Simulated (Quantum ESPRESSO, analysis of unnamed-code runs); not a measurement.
# Vibrations at H_i in AlAs (F-43m) from displaced atoms (Quantum ESPRESSO)

Aim: the highest vibrational modes at H_i in AlAs (F-43m), charge +1, from forces under small displacements. Model: a cell of 54 host atoms with 1 H put in.

Method: Quantum ESPRESSO plane-wave DFT, PBE, GBRV 1.5 PBE potentials; relaxation and finite-displacement force constants of a defect supercell, in Quantum ESPRESSO 7.5.

### 1. The starting structure

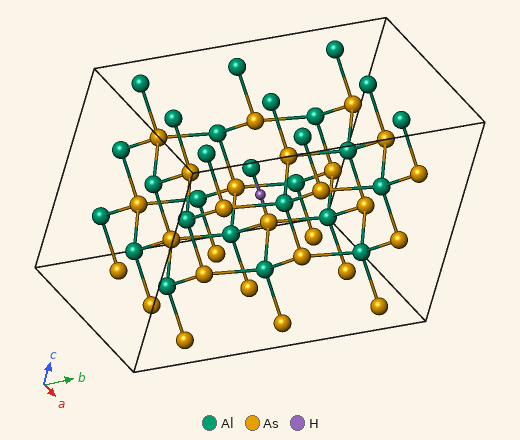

Start, viewed slightly off an axis; aluminium teal, arsenic orange, hydrogen purple.

The cell holds 55 atoms: 27 Al, 27 As and 1 H. Its edges and angles: a = 12.163 Å, b = 12.163 Å, c = 12.163 Å, α = 60.0°, β = 60.0°, γ = 60.0°. It derives from AlAs. Nearest the centre at fractional (0.375, 0.375, 0.542): H55 at 0.03 Å, Al29 at 1.23 Å, As28 at 1.24 Å, Al33 at 3.10 Å, Al27 at 3.11 Å, As12 at 3.12 Å, Al45 at 3.13 Å, As30 at 3.13 Å. The cell carries charge +1.

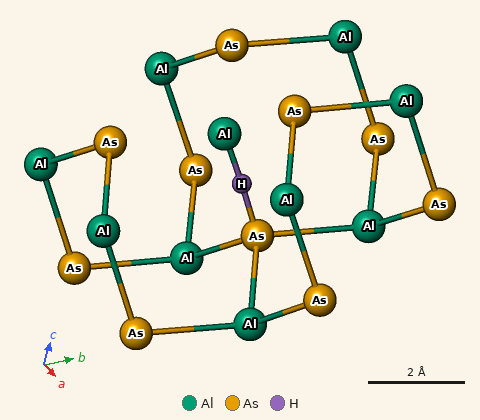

The atoms within 5 Å of the centre.

The host's cell was relaxed beforehand at this level; the supercell's shortest repeat is 12.2 Å, and it is sampled at the zone centre.

### 2. Relaxation

Harmonic modes want a structure without forces; the start is slightly displaced and has no symmetry.

Input file pw.in:

```
&CONTROL
  calculation = 'relax'
  prefix = 'pwscf'
  outdir = './tmp'
  pseudo_dir = './pseudo'
  tprnfor = .true.
  disk_io = 'low'
  nstep = 90
  forc_conv_thr = 0.00047
  etot_conv_thr = 0.0001
/
&SYSTEM
  ibrav = 0
  A = 12.16315497
  nat = 55
  ntyp = 3
  ecutwfc = 45
  ecutrho = 360
  nbnd = 116
  occupations = 'smearing'
  smearing = 'fd'
  degauss = 0.00073499
  tot_charge = 1
  nosym = .true.
/
&ELECTRONS
  conv_thr = 6d-08
  electron_maxstep = 100
  mixing_beta = 0.5
/
&IONS
  ion_dynamics = 'bfgs'
/
ATOMIC_SPECIES
Al    26.9815 al_pbe_v1.uspp.F.UPF
As    74.9216 as_pbe_v1.uspp.F.UPF
H      1.0080 h_pbe_v1.4.uspp.F.UPF
CELL_PARAMETERS alat
   0.0000000000    0.7071067814    0.7071067814
   0.7071067814    0.0000000000    0.7071067814
   0.7071067814    0.7071067814    0.0000000000
ATOMIC_POSITIONS alat
Al     0.0000015171    0.0003684228   -0.0003380758
As     0.1167528233    0.1172904154    0.1166281993
Al     0.2357764315    0.2373550577   -0.0006070052
As     0.3527882008    0.3541574799    0.1182912549
Al     0.4715345212    0.4702570373   -0.0000360743
As     0.5901131217    0.5875979218    0.1172867835
Al     0.2333576105   -0.0015903001    0.2334309726
As     0.3532634686    0.1162880738    0.3538879227
Al     0.4715978315    0.2354717311    0.2325985102
As     0.5885913175    0.3534935777    0.3536931270
Al     0.7052197680    0.4708153400    0.2344955188
As     0.8239604271    0.5905639860    0.3525575125
Al     0.4713644141    0.0010906585    0.4706848058
As     0.5891178966    0.1179873582    0.5893343089
Al     0.7055960025    0.2357961591    0.4730802663
As     0.8230499222    0.3546132095    0.5894028424
Al     0.9420179596    0.4738714999    0.4723445645
As     1.0591811698    0.5893475470    0.5899668436
Al    -0.0002328123    0.2365444477    0.2356202291
As     0.1186740017    0.3553274237    0.3527201419
Al     0.2359527776    0.4708331549    0.2358592120
As     0.3520893036    0.5885412375    0.3533114354
Al     0.4725129059    0.7085191065    0.2340700427
As     0.5882756722    0.8257556940    0.3510962735
Al     0.2351310642    0.2355822830    0.4729547128
As     0.3544035861    0.3531498604    0.5888011113
Al     0.4710959718    0.4732833871    0.4708766666
As     0.5888811426    0.5896904755    0.5891067131
Al     0.7068634840    0.7057328774    0.4713903123
As     0.8244108727    0.8263960185    0.5900610612
Al     0.4713747462    0.2365265298    0.7066876431
As     0.5905531677    0.3535467318    0.8256773578
Al     0.7055148096    0.4718320581    0.7050248329
As     0.8224478775    0.5888801603    0.8238480915
Al     0.9430113571    0.7098750886    0.7060810732
As     1.0598907044    0.8252112224    0.8255659117
Al    -0.0002175497    0.4711505609    0.4722708212
As     0.1184922973    0.5879808883    0.5891580021
Al     0.2357457773    0.7058063565    0.4717249630
As     0.3524953307    0.8261566960    0.5894933517
Al     0.4715146566    0.9420801663    0.4712582474
As     0.5867919652    1.0592648834    0.5897031170
Al     0.2330772421    0.4724485862    0.7049534382
As     0.3544866253    0.5882129566    0.8259185888
Al     0.4715660142    0.7052115063    0.7086472724
As     0.5910336115    0.8248767588    0.8246201091
Al     0.7069096282    0.9416064521    0.7084615944
As     0.8242883995    1.0605970424    0.8239795926
Al     0.4706324271    0.4698287885    0.9443593008
As     0.5890656253    0.5904468572    1.0606766044
Al     0.7062504202    0.7067039024    0.9421181466
As     0.8249677270    0.8244951203    1.0602902988
Al     0.9411089385    0.9418140131    0.9448488796
As     1.0598323853    1.0593602292    1.0610761739
H      0.6499169460    0.6463883017    0.5300729301
K_POINTS gamma
```

Launch:

```sh
OMP_NUM_THREADS=1 mpirun -n 4 pw.x -in pw.in > pw.out
```

Output:

```text
[shortened: banners, details of potentials and solvers, and blank lines are left out]
     gamma-point specific algorithms are used
     bravais-lattice index     =            0
     lattice parameter (alat)  =      22.9850  a.u.
     unit-cell volume          =    8586.5820 (a.u.)^3
     number of atoms/cell      =           55
     number of atomic types    =            3
     number of electrons       =       216.00
     number of Kohn-Sham states=          116
     kinetic-energy cutoff     =      45.0000  Ry
     charge density cutoff     =     360.0000  Ry
     scf convergence threshold =      6.0E-08
     mixing beta               =       0.5000
     number of iterations used =            8  plain     mixing
     energy convergence thresh.=      1.0E-04
     force convergence thresh. =      4.7E-04
     Exchange-correlation=  SLA  PW   PBX  PBC
                           (   1   4   3   4   0   0   0)
     nstep                     =           90
     crystal axes: (cart. coord. in units of alat)
               a(1) = (   0.000000   0.707107   0.707107 )
               a(2) = (   0.707107   0.000000   0.707107 )
               a(3) = (   0.707107   0.707107   0.000000 )
     PseudoPot. # 1 for Al read from file:
     al_pbe_v1.uspp.F.UPF
     Pseudo is Ultrasoft + core correction, Zval =  3.0
[...]
PseudoPot. # 2 for As read from file:
     as_pbe_v1.uspp.F.UPF
     Pseudo is Ultrasoft + core correction, Zval =  5.0
[...]
PseudoPot. # 3 for H  read from file:
     h_pbe_v1.4.uspp.F.UPF
     Pseudo is Ultrasoft, Zval =  1.0
     atomic species   valence    mass     pseudopotential
     Al                3.00    26.98150     Al( 1.00)
     As                5.00    74.92160     As( 1.00)
     H                 1.00     1.00800     H ( 1.00)
     No symmetry found
     site n.     atom                  positions (alat units)
         1        Al     tau(   1) = (   0.0000015   0.0003684  -0.0003381  )
         2        As     tau(   2) = (   0.1167528   0.1172904   0.1166282  )
         3        Al     tau(   3) = (   0.2357764   0.2373551  -0.0006070  )
         4        As     tau(   4) = (   0.3527882   0.3541575   0.1182913  )
[...]
number of k points=     1  Fermi-Dirac smearing, width (Ry)=  0.0007
                       cart. coord. in units 2pi/alat
        k(    1) = (   0.0000000   0.0000000   0.0000000), wk =   2.0000000
     Dense  grid:   495468 G-vectors     FFT dimensions: ( 144, 144, 144)
     Smooth grid:   174791 G-vectors     FFT dimensions: ( 100, 100, 100)
     starting charge     216.9268, renormalised to     216.0000
     Self-consistent Calculation
     iteration #  1     ecut=    45.00 Ry     beta= 0.50
     total energy              =   -1270.32852789 Ry
     estimated scf accuracy    <       2.42899056 Ry
     iteration #  2     ecut=    45.00 Ry     beta= 0.50
     total energy              =   -1270.66773954 Ry
     estimated scf accuracy    <       0.31172815 Ry
     iteration #  3     ecut=    45.00 Ry     beta= 0.50
     total energy              =   -1270.68934604 Ry
     estimated scf accuracy    <       0.10122854 Ry
[...]
c_bands:  4 eigenvalues not converged
[...]
[... 147 further cycles ...]
[...]
estimated scf accuracy    <       0.00000029 Ry
     iteration #  4     ecut=    45.00 Ry     beta= 0.50
     total energy              =   -1271.02287514 Ry
     estimated scf accuracy    <       0.00000002 Ry
     iteration #  5     ecut=    45.00 Ry     beta= 0.50
     total energy              =   -1271.02287514 Ry
     estimated scf accuracy    <          3.9E-09 Ry
     iteration #  6     ecut=    45.00 Ry     beta= 0.50
     End of self-consistent calculation
          k = 0.0000 0.0000 0.0000 ( 21948 PWs)   bands (ev):
    -7.1699  -6.7080  -6.2144  -6.1636  -6.1626  -6.1133  -6.1131  -6.1129
    -6.0834  -5.9214  -5.8246  -5.8236  -5.8047  -5.7867  -5.7864  -5.4829
    -5.3589  -5.3583  -5.2849  -5.2747  -5.2741  -5.2678  -5.2559  -5.2555
    -5.2411  -5.2409  -5.2388  -1.3447  -0.4923  -0.4908  -0.4626  -0.3929
[...]
the Fermi energy is     5.0015 ev
!    total energy              =   -1271.02287515 Ry
     estimated scf accuracy    <          4.6E-10 Ry
     smearing contrib. (-TS)   =       0.00000000 Ry
     internal energy E=F+TS    =   -1271.02287515 Ry
     The total energy is F=E-TS. E is the sum of the following terms:
     one-electron contribution =      99.40090847 Ry
     hartree contribution      =      47.55967483 Ry
     xc contribution           =    -969.02235404 Ry
     ewald contribution        =    -448.96110440 Ry
     convergence has been achieved in   6 iterations
     Forces acting on atoms (cartesian axes, Ry/au):
     atom    1 type  1   force =     0.00006004    0.00014471   -0.00016229
     atom    2 type  2   force =     0.00012908    0.00027550    0.00009015
     atom    3 type  1   force =     0.00001937    0.00013829    0.00022017
     atom    4 type  2   force =     0.00018983    0.00021378   -0.00010771
[...]
Total force =     0.002260     Total SCF correction =     0.000035
     Energy error            =      9.4E-06 Ry
     Gradient error          =      5.7E-04 Ry/Bohr
     number of scf cycles    =  21
     number of bfgs steps    =  20
     energy             old  =   -1271.0228657389 Ry
     energy             new  =   -1271.0228751457 Ry
     CASE: energy            _new < energy            _old
     new trust radius        =       0.0040988985 bohr
     new conv_thr            =       0.0000000006 Ry
ATOMIC_POSITIONS (alat)
Al               0.0002261963        0.0006502542       -0.0012421011
As               0.1181863797        0.1186031879        0.1163602440
Al               0.2361200458        0.2365004413       -0.0010060010
As               0.3534923413        0.3540499863        0.1170720780
[...]
Self-consistent Calculation
     iteration #  1     ecut=    45.00 Ry     beta= 0.50
     total energy              =   -1271.02288333 Ry
     estimated scf accuracy    <       0.00000430 Ry
     iteration #  2     ecut=    45.00 Ry     beta= 0.50
     total energy              =   -1271.02288367 Ry
     estimated scf accuracy    <       0.00000084 Ry
     iteration #  3     ecut=    45.00 Ry     beta= 0.50
     total energy              =   -1271.02288378 Ry
     estimated scf accuracy    <       0.00000025 Ry
     iteration #  4     ecut=    45.00 Ry     beta= 0.50
     total energy              =   -1271.02288381 Ry
     estimated scf accuracy    <       0.00000002 Ry
     iteration #  5     ecut=    45.00 Ry     beta= 0.50
     total energy              =   -1271.02288382 Ry
     estimated scf accuracy    <          2.9E-09 Ry
     iteration #  6     ecut=    45.00 Ry     beta= 0.50
     End of self-consistent calculation
          k = 0.0000 0.0000 0.0000 ( 21948 PWs)   bands (ev):
    -7.1695  -6.7079  -6.2140  -6.1634  -6.1625  -6.1132  -6.1131  -6.1129
    -6.0842  -5.9218  -5.8242  -5.8232  -5.8051  -5.7869  -5.7866  -5.4833
    -5.3585  -5.3580  -5.2843  -5.2751  -5.2744  -5.2684  -5.2560  -5.2557
    -5.2415  -5.2413  -5.2393  -1.3413  -0.4919  -0.4903  -0.4632  -0.3932
[...]
the Fermi energy is     5.0016 ev
!    total energy              =   -1271.02288382 Ry
     estimated scf accuracy    <          3.5E-10 Ry
     smearing contrib. (-TS)   =       0.00000000 Ry
     internal energy E=F+TS    =   -1271.02288382 Ry
     The total energy is F=E-TS. E is the sum of the following terms:
     one-electron contribution =      99.39908019 Ry
     hartree contribution      =      47.56064406 Ry
     xc contribution           =    -969.02258080 Ry
     ewald contribution        =    -448.96002726 Ry
     convergence has been achieved in   6 iterations
     Forces acting on atoms (cartesian axes, Ry/au):
     atom    1 type  1   force =     0.00006069    0.00023157   -0.00009855
     atom    2 type  2   force =     0.00009664    0.00015781    0.00002147
     atom    3 type  1   force =     0.00003246    0.00010043   -0.00000634
     atom    4 type  2   force =     0.00011531    0.00014949   -0.00004991
[...]
Total force =     0.002113     Total SCF correction =     0.000031
     Energy error            =      8.7E-06 Ry
     Gradient error          =      4.3E-04 Ry/Bohr
     bfgs converged in  22 scf cycles and  21 bfgs steps
     (criteria: energy <  1.0E-04 Ry, force <  4.7E-04 Ry/Bohr)
     End of BFGS Geometry Optimization
     Final energy             =   -1271.0228838168 Ry
Begin final coordinates
ATOMIC_POSITIONS (alat)
Al               0.0002261963        0.0006502542       -0.0012421011
As               0.1181863797        0.1186031879        0.1163602440
Al               0.2361200458        0.2365004413       -0.0010060010
As               0.3534923413        0.3540499863        0.1170720780
[...]
End final coordinates
   JOB DONE.
```

Wall time 14 min (4 MPI ranks of Arm Neoverse V1, shared host); peak memory 2.7 GiB; 57 min of CPU time.

Relaxation path:

```csv
step,energy less that of the first step (eV)
0,0.0000
1,-3.4282
2,-3.9406
3,-4.2025
4,-4.2569
5,-4.2795
6,-4.2891
7,-4.2929
8,-4.2954
9,-4.2971
10,-4.2987
11,-4.3002
12,-4.3015
13,-4.3028
14,-4.3038
15,-4.3046
16,-4.3051
17,-4.3053
18,-4.3055
19,-4.3056
20,-4.3057
21,-4.3058
```

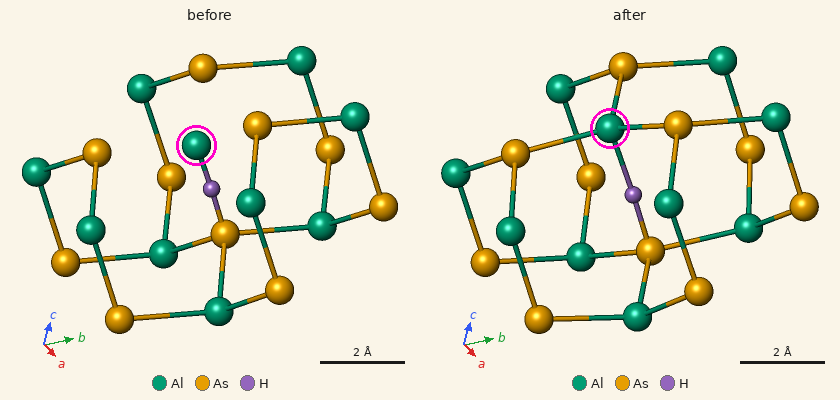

Before and after: the atoms that start within 5 Å of the centre. Al29, which moves most, is ringed if it is among them.

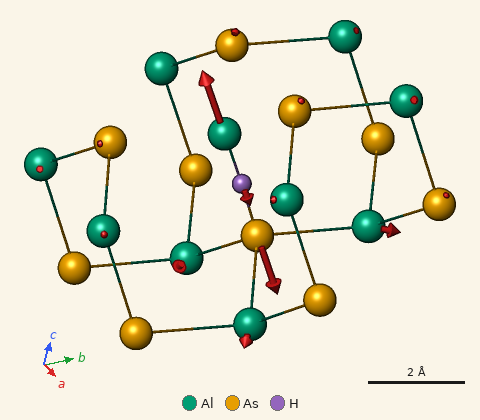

Displacements in the relaxation near the centre, exaggerated; the longest in the cell stands for 0.51 Å.

The atoms that moved most (Å):

```csv
atom,dx,dy,dz,length
Al29,0.282,0.304,-0.289,0.505
As28,-0.259,-0.272,0.262,0.458
Al33,0.061,-0.102,0.122,0.170
Al27,-0.092,-0.115,-0.046,0.155
H55,-0.079,-0.085,0.091,0.147
Al45,-0.096,0.073,0.067,0.138
As12,0.046,-0.032,-0.031,0.064
As32,-0.049,-0.033,0.023,0.064
```

First to last step the energy falls by 4.306 eV; the largest move, 0.51 Å, is that of Al29.

### 3. Displaced atoms

Forces at +u and −u give one row of force constants by a central difference; the threshold is tighter, since small differences of forces are read.

8 atoms, the light atom and those nearest to it (As12, Al27, As28, Al29, As30, Al33, Al45 and H55) are moved by ±0.015 Å along x, y and z, one at a time: 48 runs. The first:

Input file pw.in:

```
&CONTROL
  calculation = 'scf'
  prefix = 'pwscf'
  outdir = './tmp'
  pseudo_dir = './pseudo'
  tprnfor = .true.
  disk_io = 'low'
/
&SYSTEM
  ibrav = 0
  A = 12.16315497
  nat = 55
  ntyp = 3
  ecutwfc = 45
  ecutrho = 360
  nbnd = 116
  occupations = 'smearing'
  smearing = 'fd'
  degauss = 0.00073499
  tot_charge = 1
  nosym = .true.
/
&ELECTRONS
  conv_thr = 1d-09
  electron_maxstep = 100
  mixing_beta = 0.5
  startingpot = 'file'
  startingwfc = 'file'
/
ATOMIC_SPECIES
Al    26.9815 al_pbe_v1.uspp.F.UPF
As    74.9216 as_pbe_v1.uspp.F.UPF
H      1.0080 h_pbe_v1.4.uspp.F.UPF
CELL_PARAMETERS alat
   0.0000000000    0.7071067814    0.7071067814
   0.7071067814    0.0000000000    0.7071067814
   0.7071067814    0.7071067814    0.0000000000
ATOMIC_POSITIONS alat
Al     0.0002261963    0.0006502542   -0.0012421011
As     0.1181863797    0.1186031879    0.1163602440
[... 9 atom lines left out ...]
As     0.8289796073    0.5878959271    0.3499834909
[... 11 atom lines left out ...]
As     0.5871126831    0.8281779621    0.3503445723
[... 3 atom lines left out ...]
As     0.5676171510    0.5673426738    0.6106714330
Al     0.7300635371    0.7307166675    0.4476431815
As     0.8276533233    0.8282804103    0.5904728447
[... 24 atom lines left out ...]
H      0.6434307539    0.6393855419    0.5375241600
K_POINTS gamma
```

Output:

```text
[shortened: banners, details of potentials and solvers, and blank lines are left out]
[banner, memory and clock lines left out]
     gamma-point specific algorithms are used
     bravais-lattice index     =            0
     lattice parameter (alat)  =      22.9850  a.u.
     unit-cell volume          =    8586.5820 (a.u.)^3
     number of atoms/cell      =           55
     number of atomic types    =            3
     number of electrons       =       216.00
     number of Kohn-Sham states=          116
     kinetic-energy cutoff     =      45.0000  Ry
     charge density cutoff     =     360.0000  Ry
     scf convergence threshold =      1.0E-09
     mixing beta               =       0.5000
     number of iterations used =            8  plain     mixing
     Exchange-correlation=  SLA  PW   PBX  PBC
                           (   1   4   3   4   0   0   0)
     crystal axes: (cart. coord. in units of alat)
               a(1) = (   0.000000   0.707107   0.707107 )
[...]
The initial density is read from file :
     ./tmp/pwscf.save/charge-density
     Self-consistent Calculation
     iteration #  1     ecut=    45.00 Ry     beta= 0.50
     total energy              =   -1271.02090310 Ry
     estimated scf accuracy    <       0.00569324 Ry
     iteration #  2     ecut=    45.00 Ry     beta= 0.50
[...]
total energy              =   -1271.02280552 Ry
     estimated scf accuracy    <          6.9E-09 Ry
     iteration #  9     ecut=    45.00 Ry     beta= 0.50
[...]
k = 0.0000 0.0000 0.0000 ( 21948 PWs)   bands (ev):
    -7.1699  -6.7091  -6.2135  -6.1644  -6.1630  -6.1132  -6.1129  -6.1123
[...]
the Fermi energy is     5.0018 ev
!    total energy              =   -1271.02280552 Ry
     estimated scf accuracy    <          9.8E-10 Ry
[...]
convergence has been achieved in   9 iterations
     Forces acting on atoms (cartesian axes, Ry/au):
     atom    1 type  1   force =     0.00009625    0.00025750   -0.00012818
[...]
Total force =     0.006808     Total SCF correction =     0.000045
```

Wall time 42 s (4 MPI ranks); peak memory 2.7 GiB.

Force on H55 when it is itself moved (eV/Å):

| move | Fx | Fy | Fz |
| --- | --- | --- | --- |
| −x | 0.0844 | 0.0798 | -0.0801 |
| +x | -0.0818 | -0.0716 | 0.0728 |
| −y | 0.0776 | 0.0810 | -0.0775 |
| +y | -0.0738 | -0.0749 | 0.0706 |
| −z | -0.0745 | -0.0701 | 0.0767 |
| +z | 0.0784 | 0.0780 | -0.0821 |

The 48 runs took 34 min together.

### 4. The modes

The force constants among the moved atoms are symmetrised, corrected on the diagonal by the sum over all atoms, weighted by the masses and diagonalised.

Frequencies (cm⁻¹): 103, 105, 115, 117, 162, 172, 183, 183, 196, 221, 248, 254, 303, 304, 308, 325, 328, 329, 340, 354, 363, 385, 392, 2048.

The highest, neighbours within 1.3 cm⁻¹ together:

```csv
mode (cm⁻¹),modes,mostly on,share
2048,1,H55,0.99
392,1,3 Al atoms,0.69
385,1,4 Al atoms,0.63
363,1,3 Al atoms,0.72
354,1,4 Al atoms,0.85
340,1,3 Al atoms,0.98
329,2,3 Al atoms,0.96
325,1,3 Al atoms,0.97
```

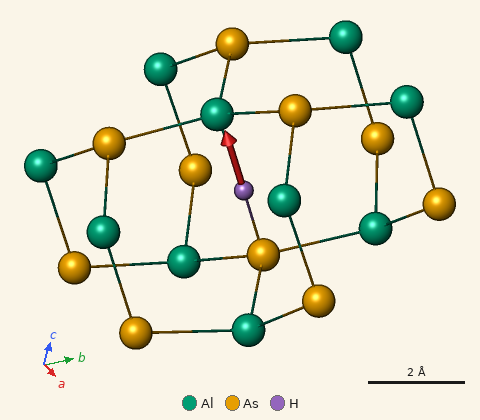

Displacements in the mode at 2048 cm⁻¹; arrows are exaggerated.

With one mass changed (modes that lie mostly on that atom and can be followed):

```csv
atom,new mass (u),mode (cm⁻¹),with the new mass (cm⁻¹),old over new
H55,2.014,2048,1455,1.407
```

### 5. What came out

```
atoms displaced      : 8
highest modes        : 2048, 392, 385, 363 cm⁻¹
highest mode lies on : H55, share 0.99
```

**Reading.** The highest mode lies at 2048 cm⁻¹, with a share of 0.99 on H55. In the relaxed cell the nearest neighbours of H55 are As28 at 1.55 Å, Al29 at 1.88 Å and Al33 at 3.15 Å. A mass of 2.01 u on H55 moves the 2048 cm⁻¹ mode to 1455 cm⁻¹, a ratio of 1.407 against 1.414 for the atom alone on a fixed wall. The host's spectrum isn't part of this session; modes inside it are discrete here only because the other atoms are held. The runs told in this session's steps took 48 min of wall time together, on 4 MPI ranks. Limits: harmonic modes at zero temperature, one cell at the zone centre, and PBE's own bond lengths, which move frequencies by a few per cent; hydrogen in a bridge or a short hydrogen bond is strongly anharmonic, and modes on the outer displaced atoms depend on the cut.

[Logs are printed without paths, hosts, clocks, repeated set-up lines and the standing remarks that a program may print on its own settings, such as how far it seeks lower states.]

[Hosts, paths, dates, database ids (printed as entryN), source tags and the programs' standing remarks are cut or masked in the printed files.]
